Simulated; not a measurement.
# GePN (singlet): PBE, r2SCAN, PBE0, B3LYP, wB97M-V, B2PLYP, RPA-PBE over vertical spin and charge gaps, cc-pVTZ

Aim: run GePN (singlet) with these functionals over vertical spin and charge gaps, and hold them against the top wave-function level at the same points.

Method: cc-pVTZ, all electrons in the functionals, frozen cores in the correlation of double hybrids and RPA; program: unnamed code, Gaussian basis.

Plan: PBE, r2SCAN, PBE0, B3LYP, wB97M-V, B2PLYP, RPA-PBE, at charge 0, singlet; charge 1, doublet.

3 further runs of the same task are left out: 3 set aside as unsound or not needed. Runs told in other sessions of the task aren't counted.

### 1 What is computed

The geometry is a PBE0/def2-TZVP stationary point (not a proven minimum). No spin-orbit coupling is included. The filled d shell of Ge may be among the frozen orbitals whatever the setting's name suggests.

3 atoms, charge 0, spin multiplicity 1.

Atoms are counted from 1 here; the program's logs count them from 0.

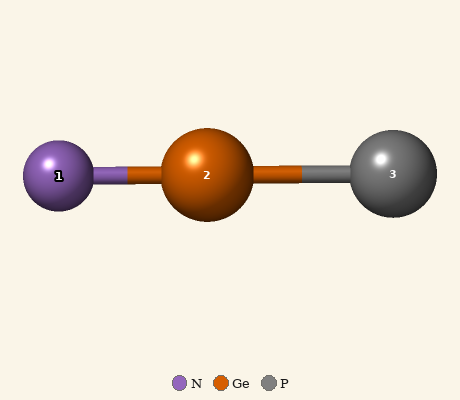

The geometry (nitrogen purple, germanium orange, phosphorus grey); atoms are numbered from 1 in the order of the file.

No dispersion term is added; wB97M-V holds VV10 nonlocal correlation. B3LYP takes the VWN-RPA correlation.

The geometry shown and the zero of energy belong to the point charge 0, singlet. The yardstick, UCCSD(T), and other wave-function levels (R restricted, U unrestricted, valence and pair active spaces) come from earlier runs.

### 2 PBE, charge 0, singlet

Contents of in.yaml:

```yaml
crystal:
  periodic: [false, false, false]
  atoms:
    - {symbol: N, position_ang: [0.000000, 0.000000, 1.828206]}
    - {symbol: Ge, position_ang: [0.000000, 0.000000, 0.141208]}
    - {symbol: P, position_ang: [0.000000, 0.000000, -1.969413]}
basis:
  gaussian: {orbitals: cc-pVTZ}
magnetization: {spin_polarized: true, initial_magnetization: 0}
hamiltonian: {xc: {name: PBE}}
output: {orbitals: {seedname: orbitals}}
```

Run with:

```console
> dft run in.yaml --threads 1 --pin off --events-out ev --progress --plain --max-ram 4096MiB --backend cpu
```

What it wrote:

```text
Functional definition: PBE
  name "PBE"
  cite "Perdew, Burke & Ernzerhof, Phys. Rev. Lett. 77, 3865 (1996) doi:10.1103/PhysRevLett.77.3865"
  parent pbe
  parameter kappa = 0.804
  parameter beta = 0.06672455060314922
  exchange = pbe_x(kappa = kappa, mu = beta*pi^2/3)
  correlation = pbe_c(beta = beta)
797 factors; their error is unknown
mean field evaluation 1: about -67255.2177 eV, gradient 7.0e1 eV
mean field evaluation 2: about -66998.8387 eV, gradient 1.4e2 eV
mean field evaluation 4: about -67250.1369 eV, gradient 5.9e1 eV
mean field evaluation 8: about -67279.6455 eV, gradient 4.3e0 eV
mean field evaluation 16: about -67279.7356 eV, gradient 5.8e-2 eV
mean field evaluation 32: about -67279.7105 eV, gradient 3.0e0 eV
mean field evaluation 64: about -67280.4722 eV, gradient 1.2e-4 eV
mean field evaluation 96: about -67279.2665 eV, gradient 2.9e0 eV
mean field evaluation 128: about -67279.8888 eV, gradient 7.2e-1 eV
mean field -67280.47219394 eV, -2472.5117487853 hartree, gradient 2.2e-5 eV, S^2 1.024035; 11 other end points of the search recorded, 0 dependent functions left out
reference -67280.47222293 eV, -2472.5117498508 hartree; 27, 27 occupied and 80, 80 virtual orbitals, 797 factors
Total energy: -67280.47222293 eV, -2472.5117498508 hartree
```

Wall time 20 s (1 thread of AMD EPYC 7R13, shared host); peak memory 0.25 GiB.

From the report: ⟨S²⟩ of the determinant 1.024 (pure singlet: 0.00). The determinant of PBE (⟨S²⟩ 1.02) is far from a pure spin state, so its energy mixes those of several spin states; that is harmless only where they are near-degenerate.

### 3 PBE, charge 1, doublet

Edit in.yaml of step 2 so:

```diff
@@ -8,3 +8,4 @@
   gaussian: {orbitals: cc-pVTZ}
-magnetization: {spin_polarized: true, initial_magnetization: 0}
+total_charge: 1
+magnetization: {spin_polarized: true, initial_magnetization: 1}
 hamiltonian: {xc: {name: PBE}}
```

Run with:

```console
> dft run in.yaml --threads 2 --pin off --events-out ev --progress --plain --max-ram 24576MiB --backend cuda --devices 0, --max-vram 18GiB
```

What it wrote, cut to the lines that bear on the results:

```text
Functional definition: PBE
  name "PBE"
  cite "Perdew, Burke & Ernzerhof, Phys. Rev. Lett. 77, 3865 (1996) doi:10.1103/PhysRevLett.77.3865"
  parent pbe
[...]
797 factors; their error is unknown
[...]
mean field -67271.07621152 eV, -2472.1664528002 hartree, gradient 1.6e-5 eV, S^2 1.346537; 13 other end points of the search recorded, 0 dependent functions left out
reference -67271.07624187 eV, -2472.1664539154 hartree; 27, 26 occupied and 80, 81 virtual orbitals, 797 factors
Total energy: -67271.07624187 eV, -2472.1664539154 hartree
```

It took 5.5 s on 1 × H100 (card shared with other runs) with 2 threads of AMD EPYC 7R13, shared host; peak host memory 0.78 GiB.

From the report: ⟨S²⟩ of the determinant 1.347 (pure doublet: 0.75). The determinant of PBE (⟨S²⟩ 1.35) is far from a pure spin state, so its energy mixes those of several spin states; that is harmless only where they are near-degenerate.

From charge 0, singlet: +9.396 eV.

### 4 r2SCAN, charge 0, singlet

Edit in.yaml of step 3 so:

```diff
@@ -8,5 +8,3 @@
   gaussian: {orbitals: cc-pVTZ}
-total_charge: 1
-magnetization: {spin_polarized: true, initial_magnetization: 1}
-hamiltonian: {xc: {name: PBE}}
-output: {orbitals: {seedname: orbitals}}
+magnetization: {spin_polarized: true, initial_magnetization: 0}
+hamiltonian: {xc: {name: r2SCAN}}
```

Run with:

```console
> dft run in.yaml --threads 1 --pin off --events-out ev --progress --plain --max-ram 4096MiB --backend cpu
```

What it wrote, cut to the lines that bear on the results:

```text
Functional definition: r2SCAN
  name "r2SCAN"
  cite "Furness, Kaplan, Ning, Perdew & Sun, J. Phys. Chem. Lett. 11, 8208 (2020) doi:10.1021/acs.jpclett.0c02405"
  cite "Furness, Kaplan, Ning, Perdew & Sun, J. Phys. Chem. Lett. 11, 9248 (2020) doi:10.1021/acs.jpclett.0c03077"
  parent r2scan
[...]
797 factors; their error is unknown
[...]
mean field -67292.97270691 eV, -2472.9711341639 hartree, gradient 5.1e-6 eV, S^2 1.082228; 12 other end points of the search recorded, 0 dependent functions left out
reference -67292.97271756 eV, -2472.9711345551 hartree; 27, 27 occupied and 80, 80 virtual orbitals, 797 factors
Total energy: -67292.97271756 eV, -2472.9711345551 hartree
```

Wall time 55 s (1 thread of AMD EPYC 7R13, shared host); peak memory 0.31 GiB.

From the report: ⟨S²⟩ of the determinant 1.082 (pure singlet: 0.00). The determinant of r2SCAN (⟨S²⟩ 1.08) is far from a pure spin state, so its energy mixes those of several spin states; that is harmless only where they are near-degenerate.

### 5 r2SCAN, charge 1, doublet

Edit in.yaml of step 4 so:

```diff
@@ -8,3 +8,4 @@
   gaussian: {orbitals: cc-pVTZ}
-magnetization: {spin_polarized: true, initial_magnetization: 0}
+total_charge: 1
+magnetization: {spin_polarized: true, initial_magnetization: 1}
 hamiltonian: {xc: {name: r2SCAN}}
```

Run with:

```console
> dft run in.yaml --threads 2 --pin off --events-out ev --progress --plain --max-ram 24576MiB --backend cuda --devices 0, --max-vram 18GiB
```

What it wrote, cut to the lines that bear on the results:

```text
Functional definition: r2SCAN
  name "r2SCAN"
  cite "Furness, Kaplan, Ning, Perdew & Sun, J. Phys. Chem. Lett. 11, 8208 (2020) doi:10.1021/acs.jpclett.0c02405"
  cite "Furness, Kaplan, Ning, Perdew & Sun, J. Phys. Chem. Lett. 11, 9248 (2020) doi:10.1021/acs.jpclett.0c03077"
  parent r2scan
[...]
797 factors; their error is unknown
[...]
mean field -67283.60787387 eV, -2472.6269828974 hartree, gradient 4.7e-5 eV, S^2 1.602485; 10 other end points of the search recorded, 0 dependent functions left out
reference -67283.60788526 eV, -2472.6269833157 hartree; 27, 26 occupied and 80, 81 virtual orbitals, 797 factors
Total energy: -67283.60788526 eV, -2472.6269833157 hartree
```

Wall time 6 s (1 × H100 (card shared with other runs) with 2 threads of AMD EPYC 7R13, shared host); peak host memory 0.8 GiB.

From the report: ⟨S²⟩ of the determinant 1.602 (pure doublet: 0.75). The determinant of r2SCAN (⟨S²⟩ 1.60) is far from a pure spin state, so its energy mixes those of several spin states; that is harmless only where they are near-degenerate.

From charge 0, singlet: +9.365 eV.

### 6 PBE0, charge 0, singlet

Edit in.yaml of step 5 so:

```diff
@@ -8,4 +8,4 @@
   gaussian: {orbitals: cc-pVTZ}
-total_charge: 1
-magnetization: {spin_polarized: true, initial_magnetization: 1}
-hamiltonian: {xc: {name: r2SCAN}}
+magnetization: {spin_polarized: true, initial_magnetization: 0}
+hamiltonian: {xc: {name: PBE0}}
+output: {orbitals: {seedname: orbitals}}
```

Run with:

```console
> dft run in.yaml --threads 1 --pin off --events-out ev --progress --plain --max-ram 4096MiB --backend cpu
```

What it wrote, cut to the lines that bear on the results:

```text
Functional definition: PBE0
  name "PBE0"
  cite "Adamo & Barone, J. Chem. Phys. 110, 6158 (1999) doi:10.1063/1.478522"
  cite "Perdew, Burke & Ernzerhof, Phys. Rev. Lett. 77, 3865 (1996) doi:10.1103/PhysRevLett.77.3865"
  parent pbe
[...]
876 factors; their error is unknown
[...]
mean field -67282.02877154 eV, -2472.5689519569 hartree, gradient 7.2e-6 eV, S^2 1.083023; 9 other end points of the search recorded, 0 dependent functions left out
reference -67282.02879325 eV, -2472.5689527548 hartree; 27, 27 occupied and 80, 80 virtual orbitals, 876 factors
Total energy: -67282.02879325 eV, -2472.5689527548 hartree
```

Wall time 32 s (1 thread of AMD EPYC 7R13, shared host); peak memory 0.38 GiB.

From the report: ⟨S²⟩ of the determinant 1.083 (pure singlet: 0.00). The determinant of PBE0 (⟨S²⟩ 1.08) is far from a pure spin state, so its energy mixes those of several spin states; that is harmless only where they are near-degenerate.

### 7 PBE0, charge 1, doublet

Edit in.yaml of step 6 so:

```diff
@@ -8,3 +8,4 @@
   gaussian: {orbitals: cc-pVTZ}
-magnetization: {spin_polarized: true, initial_magnetization: 0}
+total_charge: 1
+magnetization: {spin_polarized: true, initial_magnetization: 1}
 hamiltonian: {xc: {name: PBE0}}
```

Run with:

```console
> dft run in.yaml --threads 2 --pin off --events-out ev --progress --plain --max-ram 24576MiB --backend cuda --devices 0, --max-vram 18GiB
```

What it wrote, cut to the lines that bear on the results:

```text
Functional definition: PBE0
  name "PBE0"
  cite "Adamo & Barone, J. Chem. Phys. 110, 6158 (1999) doi:10.1063/1.478522"
  cite "Perdew, Burke & Ernzerhof, Phys. Rev. Lett. 77, 3865 (1996) doi:10.1103/PhysRevLett.77.3865"
  parent pbe
[...]
876 factors; their error is unknown
[...]
mean field -67272.78618516 eV, -2472.2292931725 hartree, gradient 2.3e-5 eV, S^2 1.672428; 13 other end points of the search recorded, 0 dependent functions left out
reference -67272.78620837 eV, -2472.2292940252 hartree; 27, 26 occupied and 80, 81 virtual orbitals, 876 factors
Total energy: -67272.78620837 eV, -2472.2292940252 hartree
```

Run time: 8.5 s. Hardware: 1 × H100 (card shared with other runs) with 2 threads of AMD EPYC 7R13, shared host; peak host memory 0.8 GiB.

From the report: ⟨S²⟩ of the determinant 1.672 (pure doublet: 0.75). The determinant of PBE0 (⟨S²⟩ 1.67) is far from a pure spin state, so its energy mixes those of several spin states; that is harmless only where they are near-degenerate.

From charge 0, singlet: +9.243 eV.

The fields below are evaluated on a grid from the run's orbitals.

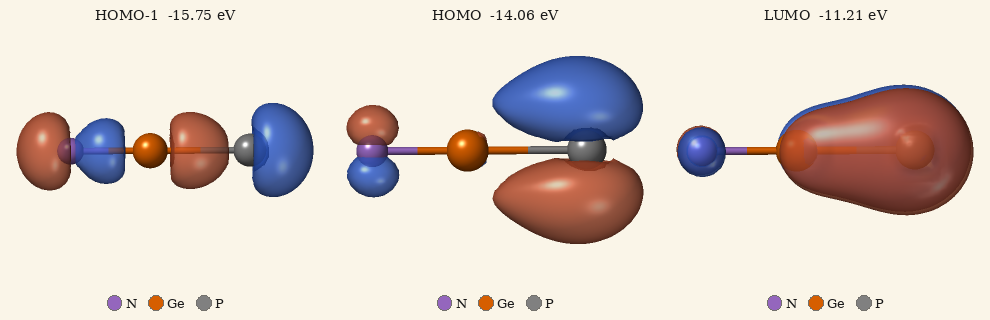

Frontier orbitals at PBE0/cc-pVTZ (alpha spin); each surface holds 70 % of the orbital's density, blue and red mark the sign.

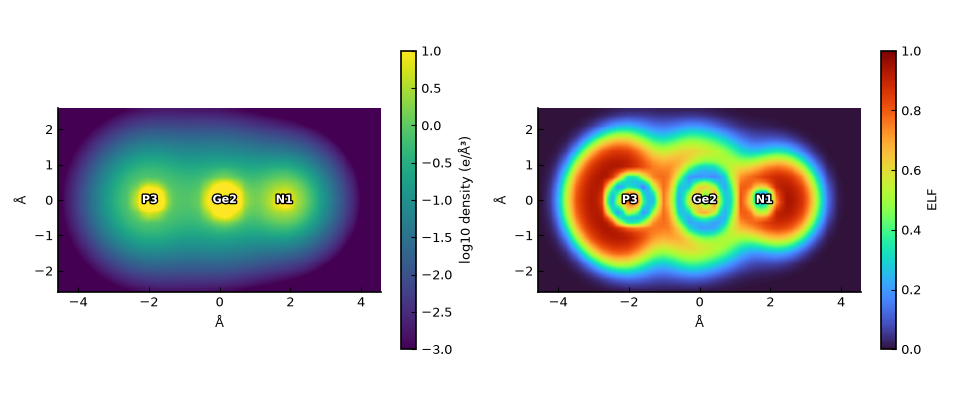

Density (left) and ELF (right) in a plane through or near 3 of the atoms.

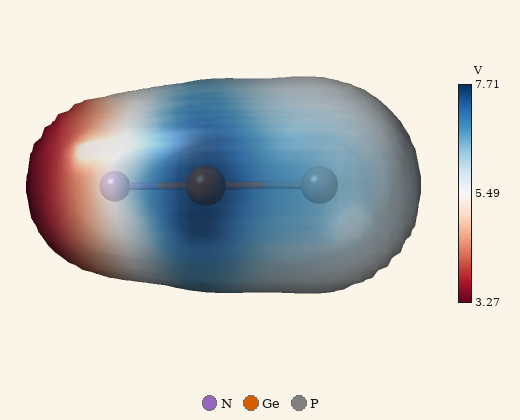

The potential that a unit positive charge feels on the 0.002 e/bohr³ surface, from 3.27 V near N1 to 7.71 V near Ge2.

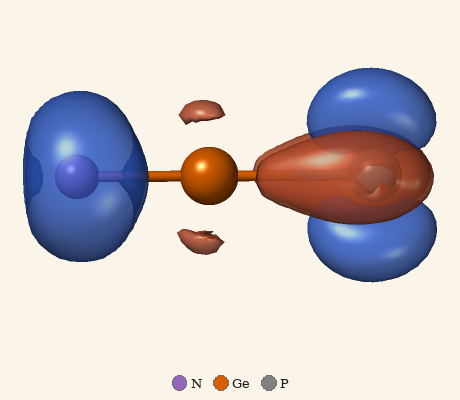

Spin density at ±0.06 e/Å³ (alpha excess blue, beta excess red).

### 8 B3LYP, charge 0, singlet

Edit in.yaml of step 7 so:

```diff
@@ -8,5 +8,3 @@
   gaussian: {orbitals: cc-pVTZ}
-total_charge: 1
-magnetization: {spin_polarized: true, initial_magnetization: 1}
-hamiltonian: {xc: {name: PBE0}}
-output: {orbitals: {seedname: orbitals}}
+magnetization: {spin_polarized: true, initial_magnetization: 0}
+hamiltonian: {xc: {name: B3LYP}}
```

Run with:

```console
> dft run in.yaml --threads 1 --pin off --events-out ev --progress --plain --max-ram 4096MiB --backend cpu
```

What it wrote, cut to the lines that bear on the results:

```text
Functional definition: B3LYP
  name "B3LYP"
  cite "Stephens, Devlin, Chabalowski & Frisch, J. Phys. Chem. 98, 11623 (1994) doi:10.1021/j100096a001"
  cite "Becke, Phys. Rev. A 38, 3098 (1988) doi:10.1103/PhysRevA.38.3098"
  cite "Lee, Yang & Parr, Phys. Rev. B 37, 785 (1988) doi:10.1103/PhysRevB.37.785"
  cite "Vosko, Wilk & Nusair, Can. J. Phys. 58, 1200 (1980) doi:10.1139/p80-159"
[...]
857 factors; their error is unknown
[...]
mean field -67296.21320606 eV, -2473.0902203111 hartree, gradient 3.2e-6 eV, S^2 1.073070; 8 other end points of the search recorded, 0 dependent functions left out
reference -67296.21340431 eV, -2473.0902275965 hartree; 27, 27 occupied and 80, 80 virtual orbitals, 857 factors
Total energy: -67296.21340431 eV, -2473.0902275965 hartree
```

Run time: 28 s. Hardware: 1 thread of AMD EPYC 7R13, shared host; peak memory 0.38 GiB.

From the report: ⟨S²⟩ of the determinant 1.073 (pure singlet: 0.00). The determinant of B3LYP (⟨S²⟩ 1.07) is far from a pure spin state, so its energy mixes those of several spin states; that is harmless only where they are near-degenerate.

### 9 B3LYP, charge 1, doublet

Edit in.yaml of step 8 so:

```diff
@@ -8,3 +8,4 @@
   gaussian: {orbitals: cc-pVTZ}
-magnetization: {spin_polarized: true, initial_magnetization: 0}
+total_charge: 1
+magnetization: {spin_polarized: true, initial_magnetization: 1}
 hamiltonian: {xc: {name: B3LYP}}
```

Run with:

```console
> dft run in.yaml --threads 2 --pin off --events-out ev --progress --plain --max-ram 24576MiB --backend cuda --devices 0, --max-vram 18GiB
```

What it wrote, cut to the lines that bear on the results:

```text
Functional definition: B3LYP
  name "B3LYP"
  cite "Stephens, Devlin, Chabalowski & Frisch, J. Phys. Chem. 98, 11623 (1994) doi:10.1021/j100096a001"
  cite "Becke, Phys. Rev. A 38, 3098 (1988) doi:10.1103/PhysRevA.38.3098"
  cite "Lee, Yang & Parr, Phys. Rev. B 37, 785 (1988) doi:10.1103/PhysRevB.37.785"
  cite "Vosko, Wilk & Nusair, Can. J. Phys. 58, 1200 (1980) doi:10.1139/p80-159"
[...]
857 factors; their error is unknown
[...]
mean field -67286.89988380 eV, -2472.7479620308 hartree, gradient 3.5e-5 eV, S^2 1.582707; 11 other end points of the search recorded, 0 dependent functions left out
reference -67286.90007762 eV, -2472.7479691535 hartree; 27, 26 occupied and 80, 81 virtual orbitals, 857 factors
Total energy: -67286.90007762 eV, -2472.7479691535 hartree
```

It took 9 s on 1 × H100 (card shared with other runs) with 2 threads of AMD EPYC 7R13, shared host; peak host memory 0.79 GiB.

From the report: ⟨S²⟩ of the determinant 1.583 (pure doublet: 0.75). The determinant of B3LYP (⟨S²⟩ 1.58) is far from a pure spin state, so its energy mixes those of several spin states; that is harmless only where they are near-degenerate.

From charge 0, singlet: +9.313 eV.

### 10 wB97M-V, charge 0, singlet

Edit in.yaml of step 9 so:

```diff
@@ -8,4 +8,4 @@
   gaussian: {orbitals: cc-pVTZ}
-total_charge: 1
-magnetization: {spin_polarized: true, initial_magnetization: 1}
-hamiltonian: {xc: {name: B3LYP}}
+magnetization: {spin_polarized: true, initial_magnetization: 0}
+hamiltonian: {xc: {name: wB97M-V}}
+output: {orbitals: {seedname: orbitals}}
```

Run with:

```console
> dft run in.yaml --threads 1 --pin off --events-out ev --progress --plain --max-ram 4096MiB --backend cpu
```

What it wrote, cut to the lines that bear on the results:

```text
Functional definition: wB97M-V
  name "wB97M-V"
  cite "Mardirossian & Head-Gordon, J. Chem. Phys. 144, 214110 (2016) doi:10.1063/1.4952647"
  cite "Becke, J. Chem. Phys. 107, 8554 (1997) doi:10.1063/1.475007"
  cite "Vydrov & Van Voorhis, J. Chem. Phys. 133, 244103 (2010) doi:10.1063/1.3521275"
  # Of w^i u^j: cxij and so on, Table III.
[...]
  gx(w, u) = 1 - cx + cx01*u + cx10*w
  gss(w, u) = css00 + css04*u^4 + css10*w + css20*w^2 + css43*w^4*u^3
  gos(w, u) = cos00 + cos10*w + (cos20 + cos21*u)*w^2 + (cos60 + cos61*u)*w^6
[...]
      + integral(e_c_pw_mod_opposite_spin*gos(b97_w_opposite, b97_u_opposite)) + vv10(b, c)
847 factors; their error is unknown
141 factors; integrals over basis functions are off by at most 1.2e-4 eV
[...]
mean field -67290.04298620 eV, -2472.8634689135 hartree, gradient 1.1e-5 eV, S^2 1.037929; 9 other end points of the search recorded, 0 dependent functions left out
reference -67290.04302102 eV, -2472.8634701933 hartree; 27, 27 occupied and 80, 80 virtual orbitals, 847 factors
Total energy: -67290.04302102 eV, -2472.8634701933 hartree
```

It took 79 s on 1 thread of AMD EPYC 7R13, shared host; peak memory 0.51 GiB.

From the report: ⟨S²⟩ of the determinant 1.038 (pure singlet: 0.00). The determinant of wB97M-V (⟨S²⟩ 1.04) is far from a pure spin state, so its energy mixes those of several spin states; that is harmless only where they are near-degenerate.

### 11 wB97M-V, charge 1, doublet

Edit in.yaml of step 10 so:

```diff
@@ -8,3 +8,4 @@
   gaussian: {orbitals: cc-pVTZ}
-magnetization: {spin_polarized: true, initial_magnetization: 0}
+total_charge: 1
+magnetization: {spin_polarized: true, initial_magnetization: 1}
 hamiltonian: {xc: {name: wB97M-V}}
```

Run with:

```console
> dft run in.yaml --threads 2 --pin off --events-out ev --progress --plain --max-ram 24576MiB --backend cuda --devices 0, --max-vram 18GiB
```

What it wrote, cut to the lines that bear on the results:

```text
Functional definition: wB97M-V
  name "wB97M-V"
  cite "Mardirossian & Head-Gordon, J. Chem. Phys. 144, 214110 (2016) doi:10.1063/1.4952647"
  cite "Becke, J. Chem. Phys. 107, 8554 (1997) doi:10.1063/1.475007"
  cite "Vydrov & Van Voorhis, J. Chem. Phys. 133, 244103 (2010) doi:10.1063/1.3521275"
  # Of w^i u^j: cxij and so on, Table III.
[...]
  gx(w, u) = 1 - cx + cx01*u + cx10*w
  gss(w, u) = css00 + css04*u^4 + css10*w + css20*w^2 + css43*w^4*u^3
  gos(w, u) = cos00 + cos10*w + (cos20 + cos21*u)*w^2 + (cos60 + cos61*u)*w^6
[...]
      + integral(e_c_pw_mod_opposite_spin*gos(b97_w_opposite, b97_u_opposite)) + vv10(b, c)
847 factors; their error is unknown
141 factors; integrals over basis functions are off by at most 1.2e-4 eV
[...]
mean field -67280.91452933 eV, -2472.5280043110 hartree, gradient 2.3e-5 eV, S^2 1.628815; 10 other end points of the search recorded, 0 dependent functions left out
reference -67280.91456491 eV, -2472.5280056186 hartree; 27, 26 occupied and 80, 81 virtual orbitals, 847 factors
Total energy: -67280.91456491 eV, -2472.5280056186 hartree
```

Wall time 13 s (1 × H100 (card shared with other runs) with 2 threads of AMD EPYC 7R13, shared host); peak host memory 0.88 GiB.

From the report: ⟨S²⟩ of the determinant 1.629 (pure doublet: 0.75). The determinant of wB97M-V (⟨S²⟩ 1.63) is far from a pure spin state, so its energy mixes those of several spin states; that is harmless only where they are near-degenerate.

From charge 0, singlet: +9.128 eV.

### 12 B2PLYP, charge 0, singlet

Contents of in.yaml:

```yaml
crystal:
  periodic: [false, false, false]
  atoms:
    - {symbol: N, position_ang: [0.000000, 0.000000, 1.828206]}
    - {symbol: Ge, position_ang: [0.000000, 0.000000, 0.141208]}
    - {symbol: P, position_ang: [0.000000, 0.000000, -1.969413]}
basis:
  gaussian: {orbitals: cc-pVTZ}
magnetization: {spin_polarized: true, initial_magnetization: 0}
hamiltonian: {xc: {name: B2PLYP}}
correlation: {electrons: outside_noble_gas}
```

Run with:

```console
> dft run in.yaml --threads 1 --pin off --events-out ev --progress --plain --max-ram 4096MiB --backend cpu
```

What it wrote, cut to the lines that bear on the results:

```text
Functional definition: B2PLYP
  name "B2PLYP"
  cite "Grimme, J. Chem. Phys. 124, 034108 (2006) doi:10.1063/1.2148954"
  cite "Becke, Phys. Rev. A 38, 3098 (1988) doi:10.1103/PhysRevA.38.3098"
  cite "Lee, Yang & Parr, Phys. Rev. B 37, 785 (1988) doi:10.1103/PhysRevB.37.785"
[...]
666 factors; integrals over basis functions are off by at most 1.4e-3 eV
[...]
mean field -67275.02910591 eV, -2472.3117189896 hartree, gradient 3.0e-6 eV, S^2 1.089520; 15 other end points of the search recorded, 0 dependent functions left out
20 core orbitals not correlated: weight in the atoms' cores, before any rotation towards them, 0.994 or more for the frozen orbitals, at most 0.006 for the correlated occupied ones
reference -67275.02923106 eV, -2472.3117235890 hartree; 7, 7 occupied and 80, 80 virtual orbitals, 666 factors
second order -14.06919684 eV of doubles, -0.00000000 eV of singles
Total energy: -67278.82791421 eV, -2472.4513226198 hartree
```

It took 34 s on 1 thread of AMD EPYC 7R13, shared host; peak memory 0.37 GiB.

From the report: ⟨S²⟩ of the determinant 1.090 (pure singlet: 0.00). The determinant of B2PLYP (⟨S²⟩ 1.09) is far from a pure spin state, so its energy mixes those of several spin states; that is harmless only where they are near-degenerate.

(Continued in part 2 of 2.)
